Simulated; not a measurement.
# Infrared lines of SiC

Moissanite 3C (SiC, space group F4̄3m, No. 216), with a = 4.326 Å. Zone-centre modes computed with LDA by linear response (a plane-wave cutoff of 1007 eV and 12 × 12 × 12 k-points), at the computed lattice constants. Each line is drawn with a width of 6 cm⁻¹, chosen for the plot; the lines are those of transverse modes, and the longitudinal ones of polar modes lie higher.

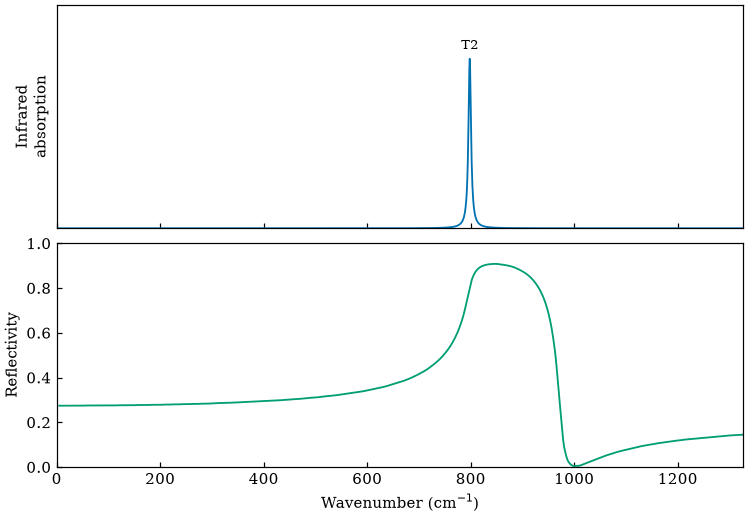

With two atoms in the primitive cell there are 3 optical modes. The two transverse ones lie at 798.0 cm⁻¹; the longitudinal one is lifted by its electric field. The vibrations raise the dielectric constant from 6.87 (electrons alone) to 10.23. By the Lyddane–Sachs–Teller relation the longitudinal partner of the single infrared mode then lies at 974 cm⁻¹. More than 80 % of the light is reflected from about 800 to 930 cm⁻¹: the reststrahlen band. The reflectivity treats each mode as an oscillator whose damping is assumed to be 2 % of its frequency.

Cost of the run (DFPT phonons, LDA, SiC, 2 atoms, k-mesh 12×12×12, cutoff 1006.8 eV): 20 s of wall time on 8 threads of Arm Neoverse N1, shared host.
